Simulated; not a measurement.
**H2F (doublet): correlated methods under varied settings at distance H1–H2 along a hydrogen transfer = 0.885 Å**

What do other methods and options give for H2F (doublet) at this geometry, and how long do they take?

The runs use an electronic-structure code, Gaussian basis; the settings change from run to run.

4 further runs of the same task are left out: 4 that didn't finish.

## (1) The geometry

The geometry derives from fragments relaxed apart (PBE0/def2-TZVP) and kept rigid, so it is no stationary point. A hydrogen atom is moved between rigid fragments.

3 atoms, charge 0, spin multiplicity 2.

Atoms are counted from 1 here; the program's logs count them from 0.

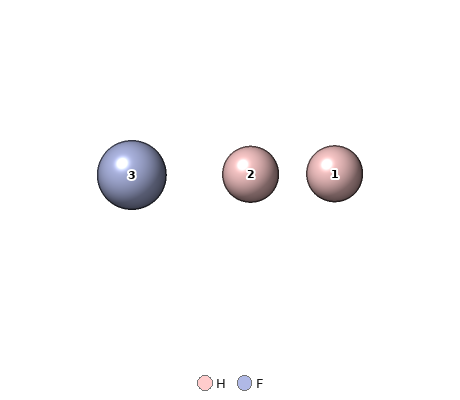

The structure; hydrogen pink, fluorine light blue; atoms are numbered from 1 in the order of the file.

## (2) HF/6-31++G**

in.yaml reads:

```yaml
crystal:
  periodic: [false, false, false]
  atoms:
    - {symbol: H, position_ang: [0.000000, 0.000000, -1.007000]}
    - {symbol: H, position_ang: [0.000000, 0.000000, -0.122000]}
    - {symbol: F, position_ang: [0.000000, 0.000000, 1.129000]}
basis:
  gaussian: {orbitals: "6-31++G**"}
magnetization: {spin_polarized: false, initial_magnetization: 1}
hamiltonian: {xc: hf}
scf: {lower_state_search: off}
output: {orbitals: {seedname: orbitals}}
```

On the command line:

```console
$ dft run in.yaml --threads 1 --pin off --events-out ev --progress --plain --max-ram 2393MiB
```

Output:

```text
Functional definition: HF
  name "HF"
  cite "Fock, Z. Phys. 61, 126 (1930) doi:10.1007/BF01340294"
  parent pbe
  exchange = exact_x
  correlation = 0
these checks for a lower state are left out or cut short: stability, starts, cluster_reference, orbital_swaps, neighbouring_geometries, increment
318 factors; their error is unknown
mean field evaluation 1: about -2731.5316 eV, gradient 2.3e1 eV
mean field evaluation 2: about -2731.9471 eV, gradient 2.7e1 eV
mean field evaluation 4: about -2733.2606 eV, gradient 1.7e0 eV
mean field evaluation 8: about -2733.3972 eV, gradient 4.8e-1 eV
mean field evaluation 16: about -2733.4649 eV, gradient 3.5e-4 eV
mean field -2733.46486630 eV, -100.4529810273 hartree, gradient 7.4e-7 eV, S^2 0.750000; 0 other end points of the search recorded, 0 dependent functions left out
reference -2733.46486630 eV, -100.4529810273 hartree; 6, 5 occupied and 25, 26 virtual orbitals, 318 factors
Total energy: -2733.46486630 eV, -100.4529810273 hartree
Checks for a lower state left out: stability, starts, cluster_reference, orbital_swaps, neighbouring_geometries, increment
```

Wall time 0.06 s (1 thread of Arm Neoverse V1, shared host).

## (3) CCSD on UHF/6-31G*

in.yaml reads:

```yaml
crystal:
  periodic: [false, false, false]
  atoms:
    - {symbol: H, position_ang: [0.000000, 0.000000, -1.007000]}
    - {symbol: H, position_ang: [0.000000, 0.000000, -0.122000]}
    - {symbol: F, position_ang: [0.000000, 0.000000, 1.129000]}
basis:
  gaussian: {orbitals: "6-31G*"}
magnetization: {spin_polarized: true, initial_magnetization: 1}
correlation: {method: ccsd, electrons: all}
```

The command is unchanged.

Output (excerpt; [...] marks lines left out):

```text
Functional definition: HF
  name "HF"
  cite "Fock, Z. Phys. 61, 126 (1930) doi:10.1007/BF01340294"
  parent pbe
[...]
189 factors; integrals over basis functions are off by at most 9.2e-4 eV
[...]
mean field -2733.48459327 eV, -100.4537059803 hartree, gradient 3.3e-6 eV, S^2 0.804648; 7 other end points of the search recorded, 0 dependent functions left out
determinant -2733.48459327 eV, -100.4537059803 hartree, with singles and doubles -2738.53708339 eV, -100.6393815675 hartree
determinant -2732.39549522 eV, -100.4136823651 hartree, with singles and doubles -2736.79364380 eV, -100.5753113444 hartree
reference -2733.48459327 eV, -100.4537059803 hartree; 6, 5 occupied and 13, 14 virtual orbitals, 189 factors
second order -4.51344131 eV of doubles, -0.00000000 eV of singles
cycle   1  -5.05239117 eV  change    9.9e-5 eV  update   1.2e-3
[...]
cycle   7  -5.05373180 eV  change   -7.7e-6 eV  update   3.9e-6
Total energy: -2738.53832507 eV, -100.6394271983 hartree
```

Wall time 0.39 s (1 thread of Arm Neoverse V1, shared host).

From the report: ⟨S²⟩ of the determinant 0.805 (pure doublet: 0.75); correlation -5.0537 eV; T1 0.029; largest double amplitude 0.08.

## (4) NEVPT4(SD)(1,5)/def2-mTZVP

in.yaml reads:

```yaml
crystal:
  periodic: [false, false, false]
  atoms:
    - {symbol: H, position_ang: [0.000000, 0.000000, -1.007000]}
    - {symbol: H, position_ang: [0.000000, 0.000000, -0.122000]}
    - {symbol: F, position_ang: [0.000000, 0.000000, 1.129000]}
basis:
  gaussian: {orbitals: def2-mTZVP}
magnetization: {spin_polarized: false, initial_magnetization: 1}
correlation: {method: fic_nevpt4_sd, electrons: valence, active_space: {window: {electrons: 1, orbitals: 5}}}
accuracy: high
```

Launched as before.

Output (excerpt; [...] marks lines left out):

```text
Functional definition: HF
  name "HF"
  cite "Fock, Z. Phys. 61, 126 (1930) doi:10.1007/BF01340294"
  parent pbe
[...]
387 factors; integrals over basis functions are off by at most 4.3e-9 eV
[...]
mean field -2734.39706771 eV, -100.4872387974 hartree, gradient 2.1e-8 eV, S^2 0.750000; 7 other end points of the search recorded, 0 dependent functions left out
reference -2734.39706771 eV, -100.4872387974 hartree; 6, 5 occupied and 19, 20 virtual orbitals, 387 factors
state -2734.39706771 eV, -100.4872387974 hartree
state -2734.39706771 eV, -100.4872387974 hartree; corrected -2740.38140848 eV, -100.7071592644 hartree
WARN: 4 active orbitals are nearly empty or full. The corrections depend on them more than the energy does, and are more stable in an active space without them
Total energy: -2740.38140848 eV, -100.7071592644 hartree
```

It took 0.81 s on 1 thread of Arm Neoverse V1, shared host.

From the report: 4 determinants; active occupations 1.00, 0.00, 0.00, 0.00, 0.00. The report marks this result as in doubt.

## (5) BCCD on UHF/STO-3G

in.yaml reads:

```yaml
crystal:
  periodic: [false, false, false]
  atoms:
    - {symbol: H, position_ang: [0.000000, 0.000000, -1.007000]}
    - {symbol: H, position_ang: [0.000000, 0.000000, -0.122000]}
    - {symbol: F, position_ang: [0.000000, 0.000000, 1.129000]}
basis:
  gaussian: {orbitals: STO-3G}
magnetization: {spin_polarized: true, initial_magnetization: 1}
correlation: {method: bccd, electrons: valence}
scf: {lower_state_search: off}
```

Same command.

Output (excerpt; [...] marks lines left out):

```text
Functional definition: HF
  name "HF"
  cite "Fock, Z. Phys. 61, 126 (1930) doi:10.1007/BF01340294"
  parent pbe
[...]
89 factors; integrals over basis functions are off by at most 5.0e-6 eV
[...]
mean field -2695.36417270 eV, -99.0528063633 hartree, gradient 2.3e-6 eV, S^2 0.785401; 0 other end points of the search recorded, 0 dependent functions left out
1 core orbitals not correlated: weight in the atoms' cores, before any rotation towards them, 1.000 or more for the frozen orbitals, at most 0.000 for the correlated occupied ones
reference -2695.36417270 eV, -99.0528063633 hartree; 5, 4 occupied and 1, 2 virtual orbitals, 89 factors
second order -0.41428788 eV of doubles, -0.00000000 eV of singles
cycle   1  -0.58959894 eV  change   -1.8e-1 eV  update   3.8e-2
[...]
cycle  10  -0.76808787 eV  change   -2.2e-6 eV  update   8.5e-7
Total energy: -2696.13226057 eV, -99.0810330719 hartree
Checks for a lower state left out: stability, starts, cluster_reference, orbital_swaps, neighbouring_geometries, increment
```

It took 0.09 s on 1 thread of Arm Neoverse V1, shared host.

From the report: ⟨S²⟩ of the determinant 0.785 (pure doublet: 0.75); correlation -0.7681 eV; largest double amplitude 0.13.

## (6) MP2 on ROHF/def2-mTZVP

in.yaml reads:

```yaml
crystal:
  periodic: [false, false, false]
  atoms:
    - {symbol: H, position_ang: [0.000000, 0.000000, -1.007000]}
    - {symbol: H, position_ang: [0.000000, 0.000000, -0.122000]}
    - {symbol: F, position_ang: [0.000000, 0.000000, 1.129000]}
basis:
  gaussian: {orbitals: def2-mTZVP}
magnetization: {spin_polarized: false, initial_magnetization: 1}
correlation: {method: mp2, electrons: valence}
scf: {lower_state_search: off}
```

Launched as before.

Output (excerpt; [...] marks lines left out):

```text
Functional definition: HF
  name "HF"
  cite "Fock, Z. Phys. 61, 126 (1930) doi:10.1007/BF01340294"
  parent pbe
[...]
220 factors; integrals over basis functions are off by at most 1.2e-3 eV
[...]
mean field -2734.39705459 eV, -100.4872383155 hartree, gradient 2.5e-6 eV, S^2 0.750000; 0 other end points of the search recorded, 0 dependent functions left out
1 core orbitals not correlated: weight in the atoms' cores, before any rotation towards them, 1.000 or more for the frozen orbitals, at most 0.000 for the correlated occupied ones
reference -2734.39705459 eV, -100.4872383155 hartree; 5, 4 occupied and 19, 20 virtual orbitals, 220 factors
second order -5.34085501 eV of doubles, -0.19517079 eV of singles
Total energy: -2739.93308039 eV, -100.6906835109 hartree
Checks for a lower state left out: stability, starts, cluster_reference, orbital_swaps, neighbouring_geometries, increment
```

Run time: 0.09 s. Hardware: 1 thread of Arm Neoverse V1, shared host.

## (7) CISD/cc-pVTZ

in.yaml: that of step 6 with these lines changed.

```diff
@@ -7,5 +7,5 @@
 basis:
-  gaussian: {orbitals: def2-mTZVP}
+  gaussian: {orbitals: cc-pVTZ}
 magnetization: {spin_polarized: false, initial_magnetization: 1}
-correlation: {method: mp2, electrons: valence}
-scf: {lower_state_search: off}
+correlation: {active_space: {ras: {orbitals: [4, 1, 52], electrons: 9, max_holes: 2, max_particles: 2}, fixed_orbitals: true}}
+accuracy: high
```

Launched as before.

Output:

```text
Functional definition: HF
  name "HF"
  cite "Fock, Z. Phys. 61, 126 (1930) doi:10.1007/BF01340294"
  parent pbe
  exchange = exact_x
  correlation = 0
770 factors; integrals over basis functions are off by at most 3.7e-9 eV
mean field evaluation 1: about -2732.5112 eV, gradient 2.4e1 eV
mean field evaluation 2: about -2732.5138 eV, gradient 2.4e1 eV
mean field evaluation 4: about -2734.2010 eV, gradient 3.4e0 eV
mean field evaluation 8: about -2734.4037 eV, gradient 1.0e0 eV
mean field evaluation 16: about -2734.4062 eV, gradient 3.7e-6 eV
mean field evaluation 32: about -2733.9474 eV, gradient 2.8e0 eV
mean field -2734.40623864 eV, -100.4875758230 hartree, gradient 3.0e-8 eV, S^2 0.750000; 7 other end points of the search recorded, 0 dependent functions left out
reference -2734.40623864 eV, -100.4875758230 hartree; 6, 5 occupied and 52, 53 virtual orbitals, 770 factors
state -2742.03449116 eV, -100.7679089323 hartree
Total energy: -2742.03449116 eV, -100.7679089323 hartree
```

Wall time 3.8 s (1 thread of Arm Neoverse V1, shared host).

From the report: 30,130 determinants.

## (8) NEVPT2(3,10)/def2-SVP

in.yaml reads:

```yaml
crystal:
  periodic: [false, false, false]
  atoms:
    - {symbol: H, position_ang: [0.000000, 0.000000, -1.007000]}
    - {symbol: H, position_ang: [0.000000, 0.000000, -0.122000]}
    - {symbol: F, position_ang: [0.000000, 0.000000, 1.129000]}
basis:
  gaussian: {orbitals: def2-SVP}
magnetization: {spin_polarized: false, initial_magnetization: 1}
correlation: {method: sc_nevpt2, electrons: valence, active_space: {window: {electrons: 3, orbitals: 10}}}
```

Same command.

Output:

```text
Functional definition: HF
  name "HF"
  cite "Fock, Z. Phys. 61, 126 (1930) doi:10.1007/BF01340294"
  parent pbe
  exchange = exact_x
  correlation = 0
232 factors; integrals over basis functions are off by at most 1.4e-3 eV
mean field evaluation 1: about -2729.0781 eV, gradient 2.3e1 eV
mean field evaluation 2: about -2729.0784 eV, gradient 2.3e1 eV
mean field evaluation 4: about -2730.7998 eV, gradient 3.4e0 eV
mean field evaluation 8: about -2730.9576 eV, gradient 1.7e0 eV
mean field evaluation 16: about -2731.0219 eV, gradient 2.6e-6 eV
mean field evaluation 32: about -2730.8810 eV, gradient 6.5e0 eV
mean field -2731.02191967 eV, -100.3632043947 hartree, gradient 2.5e-6 eV, S^2 0.750000; 7 other end points of the search recorded, 0 dependent functions left out
reference -2731.02191967 eV, -100.3632043947 hartree; 6, 5 occupied and 18, 19 virtual orbitals, 232 factors
state -2732.53179582 eV, -100.4186913199 hartree
state -2732.53179582 eV, -100.4186913199 hartree; corrected -2737.04847079 eV, -100.5846760635 hartree
Total energy: -2737.04847079 eV, -100.5846760635 hartree
```

It took 1.8 s on 1 thread of Arm Neoverse V1, shared host.

From the report: 150 determinants; active occupations 1.95, 1.00, 0.04, 0.01, 0.00, 0.00, 0.00, 0.00, 0.00, 0.00.

## (9) MRCISD+Q(3,4)/6-31G*

in.yaml reads:

```yaml
crystal:
  periodic: [false, false, false]
  atoms:
    - {symbol: H, position_ang: [0.000000, 0.000000, -1.007000]}
    - {symbol: H, position_ang: [0.000000, 0.000000, -0.122000]}
    - {symbol: F, position_ang: [0.000000, 0.000000, 1.129000]}
basis:
  gaussian: {orbitals: "6-31G*"}
magnetization: {spin_polarized: false, initial_magnetization: 1}
correlation: {method: fic_mrcisd_q, electrons: outside_noble_gas, active_space: {window: {electrons: 3, orbitals: 4}}}
```

Launched as before.

Output (excerpt; [...] marks lines left out):

```text
Functional definition: HF
  name "HF"
  cite "Fock, Z. Phys. 61, 126 (1930) doi:10.1007/BF01340294"
  parent pbe
[...]
189 factors; integrals over basis functions are off by at most 9.2e-4 eV
[...]
mean field -2733.08001811 eV, -100.4388381172 hartree, gradient 8.6e-6 eV, S^2 0.750000; 7 other end points of the search recorded, 0 dependent functions left out
reference -2733.08001811 eV, -100.4388381172 hartree; 6, 5 occupied and 13, 14 virtual orbitals, 189 factors
state -2734.22435511 eV, -100.4808917263 hartree
contracted CI cycle   1: correlation 0.00000000 eV, 0.0000000000 hartree, residual 2.32e1 eV
contracted CI cycle   2: correlation -4.02466518 eV, -0.1479037174 hartree, residual 3.01e0 eV
contracted CI cycle   3: correlation -4.11754998 eV, -0.1513171708 hartree, residual 5.86e-1 eV
contracted CI cycle   4: correlation -4.12114064 eV, -0.1514491250 hartree, residual 1.14e-1 eV
[...]
contracted CI cycle   2: correlation -4.04238194 eV, -0.1485547963 hartree, residual 3.17e0 eV
contracted CI cycle   3: correlation -4.14621048 eV, -0.1523704249 hartree, residual 5.98e-1 eV
contracted CI cycle   4: correlation -4.15003053 eV, -0.1525108090 hartree, residual 1.16e-1 eV
contracted CI cycle   5: correlation -4.15018604 eV, -0.1525165238 hartree, residual 3.81e-2 eV
contracted CI cycle   6: correlation -4.15020755 eV, -0.1525173142 hartree, residual 1.59e-2 eV
contracted CI cycle   7: correlation -4.15021046 eV, -0.1525174214 hartree, residual 4.97e-3 eV
contracted CI cycle   8: correlation -4.15021072 eV, -0.1525174310 hartree, residual 1.26e-3 eV
state -2734.19707134 eV, -100.4798890663 hartree; corrected -2738.49535810 eV, -100.6378481914 hartree
state -2734.19707134 eV, -100.4798890663 hartree; corrected -2738.49535810 eV, -100.6378481914 hartree
WARN: the results are in doubt because another end's mean lies 0.027 eV lower, and its corrected mean 0.008 eV higher
Total energy: -2738.49535810 eV, -100.6378481914 hartree
In doubt: another end's mean lies 0.027 eV lower, and its corrected mean 0.008 eV higher
```

Wall time 0.51 s (1 thread of Arm Neoverse V1, shared host).

From the report: 24 determinants; active occupations 1.95, 1.00, 0.05, 0.00. The program marks this result as in doubt; its last lines say why.

## (10) All runs side by side

Where basis and cores are those of an earlier UCCSDT(Q)/cc-pVTZ run (-2742.7283 eV), and the state is the same kind, the miss against it is given. † marks a result that the program doubts.

```csv
level,correlated,functions,energy (eV),from UCCSDT(Q) (meV),time
HF/6-31++G**,,31,-2733.4649,,0.06 s
CCSD on UHF/6-31G*,all,19,-2738.5383,,0.39 s
"NEVPT4(SD)(1,5)/def2-mTZVP †",valence,25,-2740.3814,,0.81 s
BCCD on UHF/STO-3G,valence,7,-2696.1323,,0.09 s
MP2 on ROHF/def2-mTZVP,valence,25,-2739.9331,,0.09 s
CISD/cc-pVTZ,outside noble gas,58,-2742.0345,693.8,3.8 s
"NEVPT2(3,10)/def2-SVP",valence,24,-2737.0485,,1.8 s
"MRCISD+Q(3,4)/6-31G* †",outside noble gas,19,-2738.4954,,0.51 s
```

## (11) Summary of results

| quantity | value |
| --- | --- |
| runs | 8 |
| quickest | HF/6-31++G**, 0.06 s |
| slowest | CISD/cc-pVTZ, 3.8 s |

In words: Total energies in different bases, with other cores or another treatment of relativity can't be set against each other. CISD/cc-pVTZ took 64 times as long as HF/6-31++G**; the jobs differ in more than the method.
